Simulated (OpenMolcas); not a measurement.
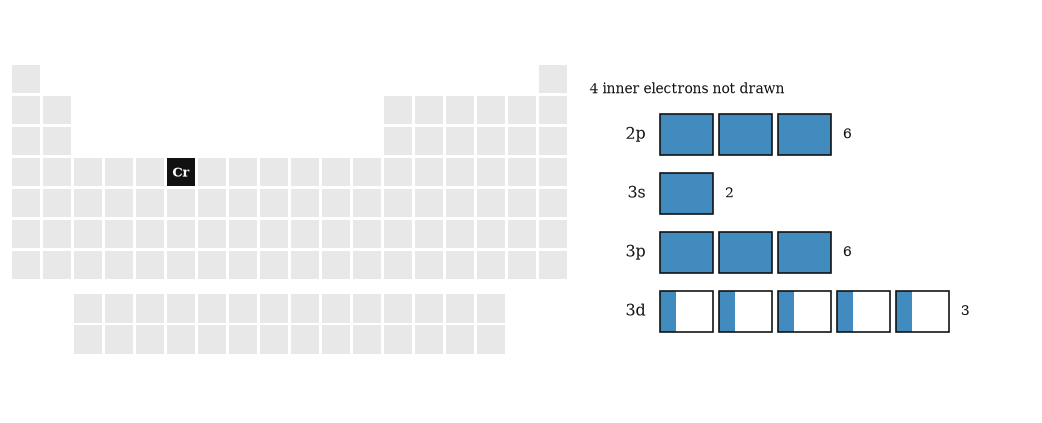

*Left, the place of chromium in the periodic table; right, the outer shells of the leading configuration of the lowest level: a box for each of the 2l + 1 orbitals, shaded by the share of the shell that is filled, with the electron count at the right.*

## Multiconfigurational calculation: Cr³⁺ (part 1 of 2)

System: Cr³⁺, among 6 point charges of −1.3 e at 1.87 Å, trigonal prism (D3h), axial distortion 0.88, whose field is part of the energies.
Method: state-averaged CASSCF, active space 3 electrons in the shell 3d, basis ANO-RCC-VDZP, DKH2 scalar Hamiltonian, spin-orbit coupling by RASSI with atomic mean-field integrals (OpenMolcas).

Input file:
```
&GATEWAY
Coord
1

Cr 0.0 0.0 0.0
Basis=ANO-RCC-VDZP
Group=NoSym
NoMove
AngMom=0.0 0.0 0.0
AMFI
XField
6 Angstrom 0
1.280293 0.000000 1.362993 -1.300000
-0.640147 1.108767 1.362993 -1.300000
-0.640147 -1.108767 1.362993 -1.300000
1.280293 0.000000 -1.362993 -1.300000
-0.640147 1.108767 -1.362993 -1.300000
-0.640147 -1.108767 -1.362993 -1.300000
&SEWARD
&RASSCF
FileOrb=start.orb
Symmetry=1
Spin=4
nActEl=3 0 0
Inactive=9
Ras2=5
CIRoot=10 10 1
SDav=10
CIMx=300
Iter=120 100
PrWF=0.3
OrbListing=Nothing
MaxOrb=0
>>> COPY $Project.JobIph JOB001
&RASSCF
FileOrb=start.orb
Symmetry=1
Spin=2
nActEl=3 0 0
Inactive=9
Ras2=5
CIRoot=40 40 1
SDav=40
CIMx=300
Iter=120 100
PrWF=0.3
OrbListing=Nothing
MaxOrb=0
>>> COPY $Project.JobIph JOB002
&RASSI
NrOfJobIphs=2 10 40
1 2 3 4 5 6 7 8 9 10
1 2 3 4 5 6 7 8 9 10 11 12 13 14 15 16 17 18 19 20 21 22 23 24 25 26 27
28 29 30 31 32 33 34 35 36 37 38 39 40
IphNames
JOB001
JOB002
EJob
SpinOrbit
DIPRint=1.0
SOCoupling=1000.0
Subsets=2
Property=9
'ANGMOM' 1 'ANGMOM' 2 'ANGMOM' 3 'MLTPL  1' 1 'MLTPL  1' 2 'MLTPL  1' 3
'AMFI' 1 'AMFI' 2 'AMFI' 3
SOProperty=3
'ANGMOM' 1 'ANGMOM' 2 'ANGMOM' 3
```

The file start.orb holds starting orbitals from an earlier step. A driver script formed the levels outside the program, from RASSI's spin-orbit matrix and the active-space energies, averaged over the components of each term or state.

Hardware: 1 thread of Arm Neoverse V1, 24 GiB of memory available, shared host.

Run as:
```bash
OMP_NUM_THREADS=1 MOLCAS_MEM=1689 MOLCAS_PROJECT=a pymolcas a.inp > a.log  # once for each step of the input, in one work folder
```

Output (extracts):
```
--- SEWARD ---
Basis set label: CR.ANO-RCC...5S4P2D1F.

      Electronic valence basis set:
      ------------------
      Associated Effective Charge  24.000000 au
      Associated Actual Charge     24.000000 au
      Nuclear Model: Point charge

      Shell  nPrim  nBasis  Cartesian Spherical Contaminant
         s      21       5        X
         p      15       4        X
         d      10       2                 X
         f       6       1                 X
                  Relativistic Douglas-Kroll-Hess integrals:
                    - DKH order of Hamiltonian: 2
                    - DKH order of Properties : 0
                  Atomic mean-field integrals
--- RASSCF ---
Wave function specifications:
      -----------------------------

      Number of closed shell electrons          18
      Number of electrons in active shells       3
      Max number of holes in RAS1 space          0
      Max nr of electrons in RAS3 space          0
      Number of inactive orbitals                9
      Number of active orbitals                  5
      Number of secondary orbitals              20
      Spin quantum number                      1.5
      State symmetry                             1
Orbital specifications:
      -----------------------

      Symmetry species                           1
                                                 a
      Frozen orbitals                            0
      Inactive orbitals                          9
      Active orbitals                            5
      RAS1 orbitals                              0
      RAS2 orbitals                              5
      RAS3 orbitals                              0
      Secondary orbitals                        20
      Deleted orbitals                           0
      Number of basis functions                 34
      Number of CSFs                            10
      Number of root(s) required                10
      Iter CI   SX   CI       RASSCF       Energy    max ROT     max BLB   max BLB  Level Ln srch  Step   QN
          iter iter root      energy       change     param      element    value   shift minimum  type update
 Nr of preliminary CI iterations:   1
      Total energies have been shifted. Add                -1000.00 au
        1   1    8    0   -54.12171833    0.00E+00  -2.20E-01*   9  22 1 -4.08E-01*  0.12   0.00    SX    NO
        2   1    8    0   -54.34626592   -2.25E-01* -4.76E-02    8  21 1  2.06E-01*  0.40   0.00    SX    NO
        3   1    8    0   -54.36494160   -1.87E-02* -2.07E-02    9  22 1 -4.06E-02*  0.29   0.00    SX    NO
        4   1    7    0   -54.36659084   -1.65E-03*  6.43E-03    8  21 1  2.01E-02*  0.33   0.00    SX    NO
        5   1    7    0   -54.36680787   -2.17E-04* -1.82E-03    9  22 1 -6.22E-03*  0.32   0.74    QN   YES
        6   1    6    0   -54.36683885   -3.10E-05*  2.30E-04   12  16 1 -1.69E-04*  0.32   1.02    QN   YES
        7   1    5    0   -54.36683898   -1.34E-07*  9.42E-05    8  21 1  5.37E-05   0.32   1.33    QN   YES
        8   1    4    0   -54.36683899   -1.03E-08*  3.73E-06    8  10 1 -6.14E-06   0.32   1.02    QN   YES
        9   1    3    0   -54.36683899   -6.37E-11   9.31E-07    8  10 1 -2.05E-06   0.32   1.38    QN   YES
      Convergence after  9 iterations
       10   1    3    0   -54.36683899   -7.05E-12   9.31E-07    8  10 1 -1.81E-07   0.32   1.38    QN   YES
      Natural orbitals and occupation numbers for root  1
      sym 1:   0.946727   0.053273   1.000000   0.053273   0.946727
      Natural orbitals and occupation numbers for root  2
      sym 1:   0.807304   0.807304   0.192696   0.192696   1.000000
      Natural orbitals and occupation numbers for root  3
      sym 1:   0.807304   1.000000   0.192696   0.807304   0.192696
::    RASSCF root number  1 Total energy:  -1054.41587139
::    RASSCF root number  2 Total energy:  -1054.40223910
::    RASSCF root number  3 Total energy:  -1054.40223908
::    RASSCF root number  4 Total energy:  -1054.38482112
::    RASSCF root number  5 Total energy:  -1054.38482112
::    RASSCF root number  6 Total energy:  -1054.37877751
::    RASSCF root number  7 Total energy:  -1054.37877751
::    RASSCF root number  8 Total energy:  -1054.32263455
::    RASSCF root number  9 Total energy:  -1054.32263455
::    RASSCF root number 10 Total energy:  -1054.27557401
--- RASSCF ---
Wave function specifications:
      -----------------------------

      Number of closed shell electrons          18
      Number of electrons in active shells       3
      Max number of holes in RAS1 space          0
      Max nr of electrons in RAS3 space          0
      Number of inactive orbitals                9
      Number of active orbitals                  5
      Number of secondary orbitals              20
      Spin quantum number                      0.5
      State symmetry                             1
Orbital specifications:
      -----------------------

      Symmetry species                           1
                                                 a
      Frozen orbitals                            0
      Inactive orbitals                          9
      Active orbitals                            5
      RAS1 orbitals                              0
      RAS2 orbitals                              5
      RAS3 orbitals                              0
      Secondary orbitals                        20
      Deleted orbitals                           0
      Number of basis functions                 34
      Number of CSFs                            40
      Number of root(s) required                40
      Iter CI   SX   CI       RASSCF       Energy    max ROT     max BLB   max BLB  Level Ln srch  Step   QN
          iter iter root      energy       change     param      element    value   shift minimum  type update
 Nr of preliminary CI iterations:   1
      Total energies have been shifted. Add                -1000.00 au
        1   1    7    0   -54.25230210    0.00E+00  -1.66E-02   13  26 1 -1.44E-02*  0.31   0.00    SX    NO
        2   1    7    0   -54.25338575   -1.08E-03* -2.06E-03    7  21 1 -1.48E-02*  0.29   0.00    SX    NO
        3   1    7    0   -54.25348093   -9.52E-05*  1.79E-03    8  20 1  2.27E-03*  0.29   0.00    SX    NO
        4   1    6    0   -54.25349172   -1.08E-05*  4.38E-04    9  22 1 -1.67E-03*  0.29   0.00    SX    NO
        5   1    6    0   -54.25349310   -1.39E-06* -1.63E-04    7  21 1  4.50E-04*  0.29   0.75    QN   YES
        6   1    5    0   -54.25349332   -2.21E-07*  4.54E-05    9  19 1  2.43E-05   0.29   1.04    QN   YES
        7   1    4    0   -54.25349333   -2.88E-09   1.52E-05    9  22 1 -9.14E-06   0.29   1.27    QN   YES
      Convergence after  7 iterations
        8   1    4    0   -54.25349333   -1.78E-10   1.52E-05   12  16 1 -4.87E-07   0.29   1.27    QN   YES
      Natural orbitals and occupation numbers for root  1
      sym 1:   0.964874   0.964872   0.929747   0.070230   0.070277
      Natural orbitals and occupation numbers for root  2
      sym 1:   0.964872   0.964874   0.929747   0.070277   0.070230
      Natural orbitals and occupation numbers for root  3
      sym 1:   0.782731   0.782730   0.500001   0.499999   0.434539
::    RASSCF root number  1 Total energy:  -1054.33431959
::    RASSCF root number  2 Total energy:  -1054.33431959
::    RASSCF root number  3 Total energy:  -1054.32135037
::    RASSCF root number  4 Total energy:  -1054.32122192
::    RASSCF root number  5 Total energy:  -1054.31860429
::    RASSCF root number  6 Total energy:  -1054.31802175
::    RASSCF root number  7 Total energy:  -1054.31802175
::    RASSCF root number  8 Total energy:  -1054.31433291
::    RASSCF root number  9 Total energy:  -1054.31433291
::    RASSCF root number 10 Total energy:  -1054.31044765
::    RASSCF root number 11 Total energy:  -1054.31044765
::    RASSCF root number 12 Total energy:  -1054.30649196
::    RASSCF root number 13 Total energy:  -1054.29962551
::    RASSCF root number 14 Total energy:  -1054.29962550
::    RASSCF root number 15 Total energy:  -1054.28421640
::    RASSCF root number 16 Total energy:  -1054.28416397
::    RASSCF root number 17 Total energy:  -1054.28309912
::    RASSCF root number 18 Total energy:  -1054.28309912
::    RASSCF root number 19 Total energy:  -1054.28029312
::    RASSCF root number 20 Total energy:  -1054.28029312
::    RASSCF root number 21 Total energy:  -1054.27614004
::    RASSCF root number 22 Total energy:  -1054.27529057
::    RASSCF root number 23 Total energy:  -1054.27529057
::    RASSCF root number 24 Total energy:  -1054.26897108
::    RASSCF root number 25 Total energy:  -1054.26897108
::    RASSCF root number 26 Total energy:  -1054.26330160
::    RASSCF root number 27 Total energy:  -1054.26330159
::    RASSCF root number 28 Total energy:  -1054.26305256
::    RASSCF root number 29 Total energy:  -1054.21748598
::    RASSCF root number 30 Total energy:  -1054.21734855
```

(Continued in part 2.) Outcome of the run: converged.

Cost: the OpenMolcas run behind this took 10 s of wall time on one thread of Arm Neoverse V1. The machine was shared, so the time is rough.
